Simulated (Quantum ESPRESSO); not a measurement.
# Angle-resolved view of the (110) face of bcc W (10-atom slab), part 3 of 4

Wanted: the bands by layer, the work function or ionisation potential, and valence spectra of the (110) face of bcc W (10-atom slab). Spin–orbit coupling is left out of the bands unless a step names it.

From the literature, measured:
- Work function, clean W(110), literature thermionic value: 5.25 eV (thermionic emission (literature); single crystal used for calibration; Literature thermionic value used here to calibrate the spectrometer). Quoted in “Viable thermionic emission from graphene-covered metals”, 2012, arxiv:1204.5260.
- Band energy, binding energy below Fermi level of the Dirac-like surface resonance crossing at surface Gamma (kx = 0, ky = 0): 1.25 eV (spin-resolved time-of-flight momentum microscopy (ARPES); clean W(110) single-crystal surface; Surface resonance overlapping bulk bands, not a true gap state; crossing energy read from momentum-microscopy band sections.). “Spin texture of time-reversal symmetry invariant surface states on W(110)”, 2016, pmc:4942615.
- Work function, clean W(110): 5.22 eV (Literature experimental value quoted in the paper's theory part, without source or temperature). Quoted in “Observation of hydrogen-induced Dzyaloshinskii-Moriya interaction and reversible switching of magnetic chirality”, 2021, arxiv:2103.01166.

Quantum ESPRESSO 7.5; DFT, PBEsol, plane waves, ultrasoft GBRV pseudopotentials, scalar-relativistic.

So far, work function, upper face (eV): step 4 (planar potential and vacuum level) 4.91.

## 5. Projected DOS and spectra

projwfc.x splits the states by atom and shell, which the spectra need, since each shell has its own cross section.

Contents of projwfc.in:

```
&projwfc
  prefix = 'pes'
  outdir = './tmp'
  filpdos = 'pes'
  ngauss = 0
  degauss = 0.01102
  DeltaE = 0.05
  Emin = -16.89
  Emax = 25.11
/
```

Command:

```sh
$ OMP_NUM_THREADS=1 mpirun -n 4 projwfc.x -in projwfc.in > projwfc.out
```

Output:

```text
[banner, memory and clock lines left out]
Program PROJWFC v.7.5 starts

          URL

     ./tmp/pes.save/

     IMPORTANT: XC functional enforced from input :
     Exchange-correlation= PBESOL
                           (   1   4  10   8   0   0   0)
     Any further DFT definition will be discarded
     Please, verify this is what you really want

     negative rho (up, down):  6.377E-01 0.000E+00

     Gaussian broadening (read from input): ngauss,degauss=   0    0.011020

     Calling projwave ....
     one sub-group per band group will be used

     linear algebra parallelized on   4 procs

  Problem Sizes
  natomwfc =          130
  nx       =           65
  nbnd     =           80
  nkstot   =           73
  npwx     =         1828
  nkb      =          260

     Atomic states used for projection
     (read from pseudopotential files):

     state #   1: atom   1 (W  ), wfc  1 (l=0 m= 1)
     state #   2: atom   1 (W  ), wfc  2 (l=1 m= 1)
     state #   3: atom   1 (W  ), wfc  2 (l=1 m= 2)
     state #   4: atom   1 (W  ), wfc  2 (l=1 m= 3)
     state #   5: atom   1 (W  ), wfc  3 (l=2 m= 1)
     state #   6: atom   1 (W  ), wfc  3 (l=2 m= 2)
     state #   7: atom   1 (W  ), wfc  3 (l=2 m= 3)
     state #   8: atom   1 (W  ), wfc  3 (l=2 m= 4)
     state #   9: atom   1 (W  ), wfc  3 (l=2 m= 5)
     state #  10: atom   1 (W  ), wfc  4 (l=0 m= 1)
     state #  11: atom   1 (W  ), wfc  5 (l=1 m= 1)
     state #  12: atom   1 (W  ), wfc  5 (l=1 m= 2)
     state #  13: atom   1 (W  ), wfc  5 (l=1 m= 3)
     state #  14: atom   2 (W  ), wfc  1 (l=0 m= 1)
     state #  15: atom   2 (W  ), wfc  2 (l=1 m= 1)
     state #  16: atom   2 (W  ), wfc  2 (l=1 m= 2)
[...]
state # 123: atom  10 (W  ), wfc  3 (l=2 m= 2)
     state # 124: atom  10 (W  ), wfc  3 (l=2 m= 3)
     state # 125: atom  10 (W  ), wfc  3 (l=2 m= 4)
     state # 126: atom  10 (W  ), wfc  3 (l=2 m= 5)
     state # 127: atom  10 (W  ), wfc  4 (l=0 m= 1)
     state # 128: atom  10 (W  ), wfc  5 (l=1 m= 1)
     state # 129: atom  10 (W  ), wfc  5 (l=1 m= 2)
     state # 130: atom  10 (W  ), wfc  5 (l=1 m= 3)

 k =   0.0000000000  0.0000000000  0.0000000000
==== e(   1) =   -61.07235 eV ====
     psi = 0.173*[#  40]+0.173*[#  79]+0.144*[#  53]+0.144*[#  66]+0.100*[#  27]
          +0.100*[#  92]+0.029*[#  14]+0.029*[# 105]+0.011*[#  62]+0.011*[#  75]
          +0.009*[#  24]+0.009*[# 115]+0.008*[#  37]+0.008*[# 102]+0.008*[#  49]
          +0.008*[#  88]+0.006*[#  36]+0.006*[# 101]+0.004*[#  23]+0.004*[# 114]
          +0.003*[#  10]+0.003*[#  11]+0.003*[# 127]+0.003*[# 128]+0.002*[#   1]
          +0.002*[# 118]+0.001*[#  50]+0.001*[#  89]
    |psi|^2 = 1.000
==== e(   2) =   -61.06335 eV ====
     psi = 0.172*[#  27]+0.172*[#  92]+0.155*[#  40]+0.155*[#  79]+0.070*[#  14]
          +0.070*[# 105]+0.039*[#  63]+0.039*[#  76]+0.019*[#  53]+0.019*[#  66]
          +0.011*[#  50]+0.011*[#  89]+0.010*[#  24]+0.010*[# 115]+0.006*[#  11]
          +0.006*[# 128]+0.005*[#   1]+0.005*[# 118]+0.004*[#  10]+0.004*[# 127]
          +0.004*[#  23]+0.004*[# 114]+0.003*[#  36]+0.003*[# 101]+0.001*[#  49]
          +0.001*[#  88]
    |psi|^2 = 1.000
==== e(   3) =   -61.04168 eV ====
     psi = 0.148*[#  14]+0.148*[# 105]+0.133*[#  53]+0.133*[#  66]+0.109*[#  27]
          +0.109*[#  92]+0.048*[#  50]+0.048*[#  89]+0.023*[#  37]+0.023*[# 102]
          +0.010*[#   1]+0.010*[# 118]+0.009*[#  63]+0.009*[#  76]+0.008*[#  11]
          +0.008*[# 128]+0.005*[#  40]+0.005*[#  79]+0.004*[#  10]+0.004*[# 127]
          +0.001*[#  24]+0.001*[# 115]
    |psi|^2 = 1.000
==== e(   4) =   -61.02541 eV ====
     psi = 0.199*[#  14]+0.199*[# 105]+0.128*[#  40]+0.128*[#  79]+0.049*[#  37]
          +0.049*[# 102]+0.043*[#  53]+0.043*[#  66]+0.020*[#  63]+0.020*[#  76]
          +0.019*[#  27]+0.019*[#  92]+0.014*[#   1]+0.014*[# 118]+0.010*[#  50]
          +0.010*[#  89]+0.009*[#  11]+0.009*[# 128]+0.003*[#  10]+0.003*[# 127]
          +0.001*[#  49]+0.001*[#  88]
    |psi|^2 = 1.000
==== e(   5) =   -61.00302 eV ====
     psi = 0.163*[#  14]+0.163*[# 105]+0.104*[#  53]+0.104*[#  66]+0.093*[#  40]
          +0.093*[#  79]+0.035*[#  27]+0.035*[#  92]+0.030*[#  37]+0.030*[# 102]
          +0.022*[#  63]+0.022*[#  76]+0.014*[#  50]+0.014*[#  89]+0.014*[#   1]
[...]
+0.001*[#  36]+0.001*[# 101]+0.001*[# 109]
    |psi|^2 = 1.000
==== e(   6) =   -60.98090 eV ====
     psi = 0.191*[#  27]+0.191*[#  92]+0.122*[#  14]+0.122*[# 105]+0.088*[#  53]
[...]
+0.002*[# 109]+0.001*[#  62]+0.001*[#  75]
    |psi|^2 = 1.000
==== e(   7) =   -60.96600 eV ====
     psi = 0.184*[#  27]+0.184*[#  92]+0.161*[#  40]+0.161*[#  79]+0.057*[#  14]
[...]
+0.002*[# 128]+0.001*[#  18]+0.001*[# 109]
    |psi|^2 = 1.000
==== e(   8) =   -60.94613 eV ====
     psi = 0.287*[#  53]+0.287*[#  66]+0.126*[#  40]+0.126*[#  79]+0.045*[#  27]
[...]
+0.002*[#  96]+0.001*[#   1]+0.001*[# 118]
    |psi|^2 = 1.000
==== e(   9) =   -60.83854 eV ====
     psi = 0.414*[#   1]+0.414*[# 118]+0.035*[#  14]+0.035*[# 105]+0.031*[#  24]
[...]
+0.002*[# 109]
    |psi|^2 = 1.000
==== e(  10) =   -60.83854 eV ====
     psi = 0.414*[#   1]+0.414*[# 118]+0.035*[#  14]+0.035*[# 105]+0.031*[#  24]
[...]
+0.002*[# 109]
    |psi|^2 = 1.000
==== e(  11) =   -25.89385 eV ====
     psi = 0.170*[#  54]+0.170*[#  67]+0.144*[#  41]+0.144*[#  80]+0.095*[#  28]
[...]
+0.004*[# 102]+0.002*[#  24]+0.002*[# 115]
    |psi|^2 = 1.000
==== e(  12) =   -25.82502 eV ====
     psi = 0.158*[#  28]+0.158*[#  93]+0.151*[#  15]+0.151*[# 106]+0.093*[#  41]
[...]
+0.004*[#  89]+0.002*[#  11]+0.002*[# 128]
    |psi|^2 = 1.000
==== e(  13) =   -25.72165 eV ====
     psi = 0.175*[#  15]+0.175*[# 106]+0.134*[#  54]+0.134*[#  67]+0.109*[#   2]
[...]
+0.002*[#  88]+0.002*[# 101]
    |psi|^2 = 1.000
==== e(  14) =   -25.57778 eV ====
     psi = 0.180*[#  41]+0.180*[#  80]+0.126*[#   2]+0.126*[# 119]+0.100*[#  15]
[...]
+0.002*[#  75]+0.002*[#  76]+0.001*[#  23]+0.001*[# 114]
    |psi|^2 = 1.000
==== e(  15) =   -25.38643 eV ====
     psi = 0.161*[#  28]+0.161*[#  93]+0.126*[#   2]+0.126*[# 119]+0.113*[#  54]
[...]
+0.002*[#  50]+0.002*[#  62]+0.002*[#  75]+0.002*[#  89]
    |psi|^2 = 1.000
==== e(  16) =   -25.17819 eV ====
     psi = 0.189*[#  28]+0.189*[#  93]+0.127*[#   2]+0.127*[# 119]+0.117*[#  54]
[...]
+0.001*[#  63]+0.001*[#  76]
    |psi|^2 = 1.000
[...]
+0.003*[# 103]+0.002*[#  25]+0.002*[# 116]
[...]
+0.004*[#  90]
[...]
+0.003*[# 114]
[...]
+0.002*[# 103]
[...]
+0.002*[#  94]
[...]
+0.003*[# 127]
[...]
+0.003*[#  77]+0.001*[#  25]+0.001*[# 116]
[...]
+0.002*[#  89]+0.002*[# 115]
[...]
+0.010*[#  95]
[...]
+0.010*[#  95]
[...]
+0.001*[# 107]
[...]
+0.004*[#  56]+0.004*[#  69]
[...]
+0.003*[#  17]+0.003*[# 108]
[...]
+0.004*[#  56]+0.004*[#  69]
[...]
+0.006*[#  17]+0.006*[# 108]
[...]
+0.011*[#  82]+0.001*[#  52]+0.001*[#  91]
[...]
+0.007*[#  82]+0.001*[#  52]+0.001*[#  91]
[...]
+0.002*[#  42]+0.002*[#  81]+0.001*[#  38]+0.001*[# 103]
[...]
+0.001*[#  42]+0.001*[#  81]+0.001*[#  38]+0.001*[# 103]
[...]
psi = 0.473*[#   4]+0.473*[# 121]+0.027*[#  13]+0.027*[# 130]
[...]
psi = 0.473*[#   4]+0.473*[# 121]+0.027*[#  13]+0.027*[# 130]
[...]
+0.002*[#  89]
[...]
+0.001*[#  37]+0.001*[# 102]
[...]
+0.001*[#  93]+0.001*[#  40]+0.001*[#  79]
[...]
+0.002*[#  93]+0.002*[#  11]+0.002*[# 128]
[...]
+0.001*[#  37]+0.001*[# 102]
[...]
+0.002*[#  93]+0.001*[#  11]+0.001*[# 128]
[...]
+0.002*[#  73]+0.001*[#  47]
[...]
+0.004*[#  89]+0.001*[#  21]+0.001*[# 112]
[...]
+0.001*[#  41]+0.001*[#  80]+0.001*[# 128]
[...]
+0.001*[#  75]+0.001*[# 114]
[...]
+0.001*[# 109]
[...]
+0.002*[#  24]+0.002*[# 115]
[...]
+0.002*[# 102]
[...]
+0.003*[#  73]
[...]
+0.002*[#  49]+0.002*[#  88]
[...]
+0.002*[#  18]+0.002*[# 109]
[...]
+0.002*[#  57]+0.002*[#  70]+0.001*[#  31]+0.001*[#  96]
[...]
k =   0.0000000000  0.0883883202  0.0000000000
[...]
+0.002*[#   1]+0.002*[#  10]+0.002*[# 118]+0.002*[# 127]
[...]
+0.001*[#  65]+0.001*[#  78]+0.001*[#  36]+0.001*[# 101]
[...]
+0.001*[#  78]
[...]
+0.002*[#  63]+0.002*[#  76]+0.001*[#  23]+0.001*[# 114]
[...]
+0.002*[#  62]+0.002*[#  75]+0.001*[#  50]+0.001*[#  89]
[...]
+0.002*[#  10]+0.002*[# 127]+0.001*[#  56]+0.001*[#  69]
[...]
+0.002*[#  42]+0.002*[#  81]+0.001*[#  38]+0.001*[# 103]
[...]
+0.001*[#  42]+0.001*[#  81]+0.001*[#  38]+0.001*[# 103]
[...]
+0.002*[#  39]+0.002*[# 104]+0.001*[#  50]+0.001*[#  89]
[...]
+0.002*[#  19]+0.002*[# 110]+0.002*[#  45]+0.002*[#  84]
[...]
+0.001*[#   7]+0.001*[#  53]+0.001*[#  66]+0.001*[# 124]
[...]
+0.012*[#  34]+0.012*[#  99]+0.007*[#   5]+0.007*[# 122]
[...]
k =   0.0000000000  0.1767766404  0.0000000000
[...]
+0.001*[#  52]+0.001*[#  89]+0.001*[#  91]+0.001*[# 117]
[...]
+0.004*[#  28]+0.004*[#  93]+0.003*[#  23]+0.003*[# 114]
[...]
+0.003*[#  36]+0.003*[# 101]+0.001*[#  54]+0.001*[#  67]
[...]
+0.001*[#  15]+0.001*[#  50]+0.001*[#  89]+0.001*[# 106]
[...]
+0.001*[# 101]
[...]
+0.001*[#  75]+0.001*[#  57]+0.001*[#  70]
[...]
+0.002*[#  77]
[...]
+0.001*[# 107]
[...]
+0.002*[# 115]+0.002*[#  30]+0.002*[#  95]
[...]
+0.001*[#  24]+0.001*[# 115]+0.001*[#  17]+0.001*[# 108]
[...]
+0.001*[#  42]+0.001*[#  81]
[...]
+0.002*[#  42]+0.002*[#  81]
[...]
+0.002*[# 108]+0.002*[#   5]+0.002*[# 122]
[...]
+0.001*[#  54]+0.001*[#  67]
[...]
+0.001*[# 119]
[...]
+0.001*[# 124]
[...]
+0.006*[#  40]+0.006*[#  79]+0.006*[#  44]+0.006*[# 
[... cut ...]
003*[#   4]+0.003*[# 121]+0.002*[#   3]
[...]
+0.001*[#  61]+0.001*[#  70]+0.001*[#  74]+0.001*[# 102]
[...]
+0.001*[#  35]+0.001*[#  61]+0.001*[#  74]+0.001*[# 100]
[...]
+0.001*[# 102]+0.001*[#  65]+0.001*[#  78]
[...]
+0.001*[#  55]+0.001*[#  68]+0.001*[# 117]
[...]
+0.001*[#  64]+0.001*[#  77]
[...]
+0.001*[# 130]+0.001*[#  26]+0.001*[# 117]
[...]
+0.001*[#  15]+0.001*[# 106]
[...]
+0.001*[#   9]+0.001*[# 126]+0.001*[#  38]+0.001*[# 103]
[...]
+0.001*[#  89]+0.001*[#  93]
[...]
+0.001*[#  68]
[...]
|psi|^2 = 1.000
==== e(  44) =     7.87112 eV ====
     psi = 0.052*[#  32]+0.052*[#  97]+0.051*[#  25]+0.051*[# 116]+0.046*[#  23]
[...]
+0.001*[# 115]+0.001*[# 118]
    |psi|^2 = 1.000
==== e(  45) =     8.05859 eV ====
     psi = 0.081*[#  32]+0.081*[#  97]+0.046*[#  58]+0.046*[#  71]+0.038*[#  23]
[...]
+0.002*[# 100]+0.001*[#  53]+0.001*[#  66]
    |psi|^2 = 1.000
==== e(  46) =     8.34620 eV ====
     psi = 0.078*[#  45]+0.078*[#  84]+0.071*[#  19]+0.071*[# 110]+0.026*[#  58]
[...]
|psi|^2 = 1.000
==== e(  47) =     8.70991 eV ====
     psi = 0.122*[#  19]+0.122*[# 110]+0.071*[#  58]+0.071*[#  71]+0.030*[#  20]
[...]
+0.001*[#  98]+0.001*[# 119]
    |psi|^2 = 0.999
==== e(  48) =     9.12410 eV ====
     psi = 0.088*[#  19]+0.088*[# 110]+0.068*[#  32]+0.068*[#  97]+0.058*[#  45]
[...]
|psi|^2 = 0.999
==== e(  49) =     9.51442 eV ====
     psi = 0.107*[#  22]+0.107*[# 113]+0.065*[#   9]+0.065*[# 126]+0.043*[#  35]
[...]
+0.001*[# 121]
    |psi|^2 = 0.999
==== e(  50) =     9.61105 eV ====
     psi = 0.090*[#  22]+0.090*[# 113]+0.077*[#  35]+0.077*[# 100]+0.056*[#  48]
[...]
+0.002*[#  49]+0.002*[#  62]+0.002*[#  75]+0.002*[# 129]+0.002*[#  88]
          +0.002*[# 108]+0.001*[#  10]+0.001*[#  30]+0.001*[#  45]+0.001*[#  84]
          +0.001*[#  95]+0.001*[# 127]+0.001*[#  43]+0.001*[#  51]+0.001*[#  82]
          +0.001*[#  90]
    |psi|^2 = 1.000
==== e(  51) =     9.65298 eV ====
     psi = 0.127*[#  61]+0.127*[#  74]+0.084*[#  57]+0.084*[#  70]+0.037*[#  60]
          +0.037*[#  73]+0.034*[#  22]+0.034*[# 113]+0.025*[#  48]+0.025*[#  87]
          +0.023*[#  45]+0.023*[#  84]+0.021*[#  18]+0.021*[#  32]+0.021*[#  97]
          +0.021*[# 109]+0.019*[#  44]+0.019*[#  83]+0.013*[#  65]+0.013*[#  78]
          +0.009*[#  46]+0.009*[#  85]+0.009*[#  64]+0.009*[#  77]+0.009*[#  21]
          +0.009*[# 112]+0.008*[#  47]+0.008*[#  86]+0.006*[#  35]+0.006*[# 100]
          +0.006*[#   9]+0.006*[# 126]+0.005*[#   7]+0.005*[# 1
```

Elapsed: 8.6 s, on 4 MPI ranks of Arm Neoverse V2, shared host.

This step gave:

```
zero of energy                                 : Fermi level
share of occupied states in no projected shell : 0.0017 of the occupied states in the window
DOS at the Fermi level                         : 6.025 states/eV/cell
```

The DOS has structure finer than the step of the table below, so its rows give means over 1 eV, whole bins alone (the curve runs from -11.4 to -0.0760 eV). Peaks (eV: height): total -4.7: 11.3, -3.2: 17.5, -2.0: 15.8; W 5d -4.7: 8.75, -3.2: 16.0, -2.0: 12.8; W 6p -5.9: 1.44, -4.7: 1.46, -2.0: 2.62, -1.0: 1.70; W 6s -5.9: 1.45, -1.6: 0.261.

The DOS by E, zero at the Fermi level; means over each step; values in states/eV/cell:

```csv
E (eV),total,W 5d,W 6p,W 6s
-10,0.0152,0,0.00158,0.0136
-9,0.387,0.00264,0.110,0.274
-8,0.835,0.0293,0.360,0.446
-7,1.49,0.187,0.686,0.616
-6,5.09,2.74,1.18,1.17
-5,9.08,6.69,1.31,1.08
-4,6.48,5.49,0.656,0.327
-3,14.0,12.7,1.15,0.132
-2,13.1,10.7,2.13,0.235
-1,6.91,5.24,1.46,0.188
```

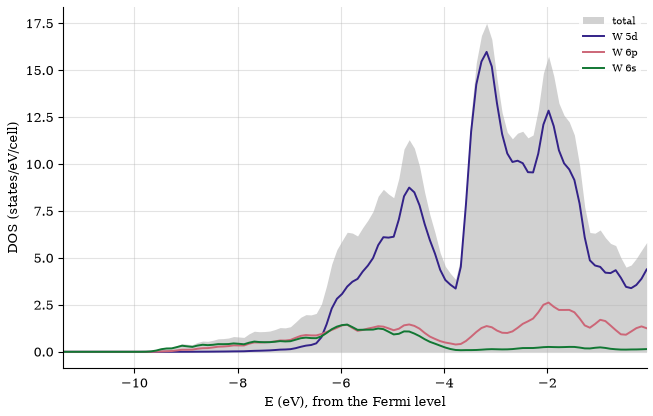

DOS, plotted against E.

Sums over each group's atoms; a table of it gives point samples, which can step over narrow peaks. Table of DOS of the group by E, zero at the Fermi level; 7 of 15 lines; values in states/eV:

```csv
E (eV),other layers: W 5d,middle: W 5d,other layers: W 6p,layer 2: W 5d,layer 3: W 5d,layer 1: W 5d,other layers: W 6s
-10,0,0,3.1e-6,0,0,0,5.5e-5
-9,8.5e-4,4.5e-4,0.0504,2.1e-4,1.4e-4,1.4e-4,0.146
-8,0.0128,0.00511,0.163,0.00269,0.00216,0.00142,0.213
-7,0.0738,0.0352,0.324,0.0136,0.0187,0.00765,0.292
-6,1.54,0.660,0.678,0.314,0.376,0.120,0.700
-5,3.21,1.42,0.606,0.795,0.633,0.354,0.522
-4,2.08,0.719,0.270,0.509,0.395,0.401,0.129
-3,6.78,2.71,0.596,1.49,1.36,1.26,0.0638
-2,6.03,2.65,1.21,0.898,1.26,1.19,0.126
-1,2.22,0.614,0.795,0.388,0.348,0.934,0.104
```

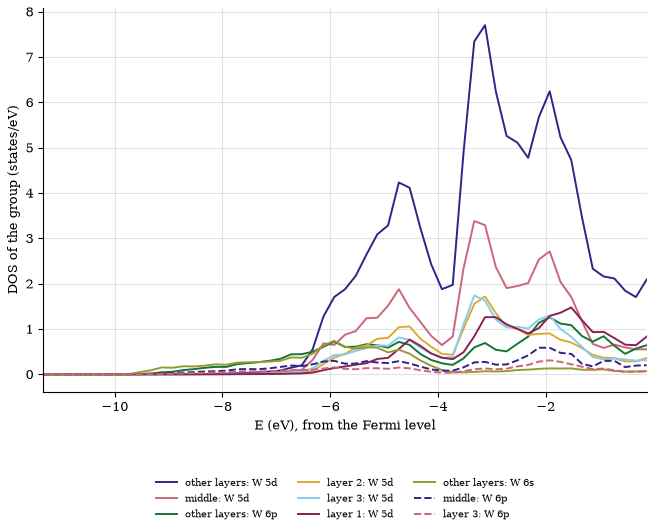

DOS of the group against E.

This run's widths, added to any smearing of the DOS itself: Gaussian 0.1 eV, Lorentzian 0.1 eV plus 0.03 an eV of depth. Table of intensity by binding energy, zero at the Fermi level; values in % of the maximum within 13 eV:

```csv
binding energy (eV),21.2 eV,100 eV,1486.7 eV,2984.3 eV,8047.8 eV
-1,1.13,1.25,1.01,0.972,0.964
0,26.1,31.4,20.9,19.3,18.5
1,56.9,69.0,45.0,41.5,39.7
2,87.8,90.3,85.7,85.3,86.1
3,98.0,96.5,95.6,94.5,93.7
4,38.7,38.4,37.9,37.4,37.7
5,41.4,37.4,45.3,46.5,49.5
6,17.1,14.9,21.1,22.6,26.5
7,2.55,2.77,3.57,4.05,5.95
8,0.944,1.22,1.51,1.80,3.06
9,0.465,0.592,0.769,0.932,1.66
10,0.282,0.289,0.329,0.351,0.452
11,0.203,0.202,0.220,0.228,0.264
```

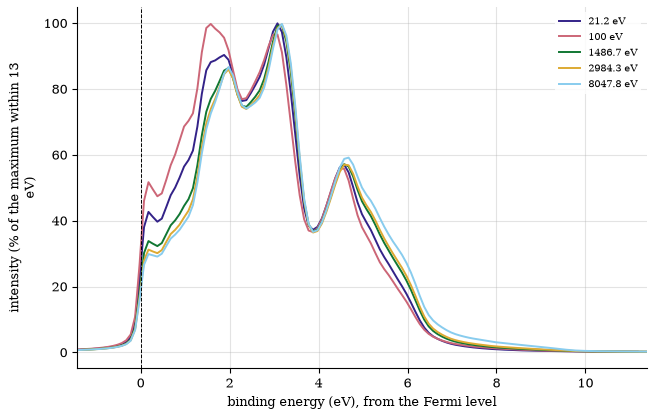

Intensity against binding energy.

Maxima picked by a test of local sharpness, so broad peaks and shoulders can be missing; peaks within 0.45 eV of a curve's cut are left out. Valence peaks, by row:

```csv
photon energy (eV),binding energy (eV),height (% of the maximum within 13 eV),main shell,its share (%)
21.2,4.551,57.17,W 5d,99.3
21.2,3.101,100,W 5d,99.71
21.2,1.851,90.34,W 5d,99.44
21.2,0.151,42.73,W 5d,98.75
100,4.501,56.28,W 5d,96.65
100,3.051,97.2,W 5d,99.25
100,1.551,100,W 5d,98.44
100,0.151,51.81,W 5d,96.95
1487,4.601,57.32,W 5d,96.98
1487,3.151,100,W 5d,99.26
1487,1.951,86.69,W 5d,98.54
1487,0.201,33.84,W 5d,97.32
2984,4.601,57.29,W 5d,95.87
2984,3.151,100,W 5d,98.97
2984,1.951,86.13,W 5d,97.89
2984,0.201,31.27,W 5d,96.36
8048,4.651,59.38,W 5d,90.8
8048,3.151,100,W 5d,97.79
8048,1.951,86.71,W 5d,95.45
8048,0.201,29.94,W 5d,92.61
```

(Part 3 of 4 ends here.)

[Logs are printed without paths, hosts, clocks, repeated set-up lines and the standing remarks that a program may print on its own settings, such as how far it seeks lower states.]

[Hosts, paths, dates, database ids (printed as entryN), source tags and the programs' standing remarks are cut or masked in the printed files.]

[Maps of the electrostatic potential energy from the unnamed code leave out the sawtooth potential of an applied field or a dipole correction, so their vacuum need not be flat; work functions include it.]
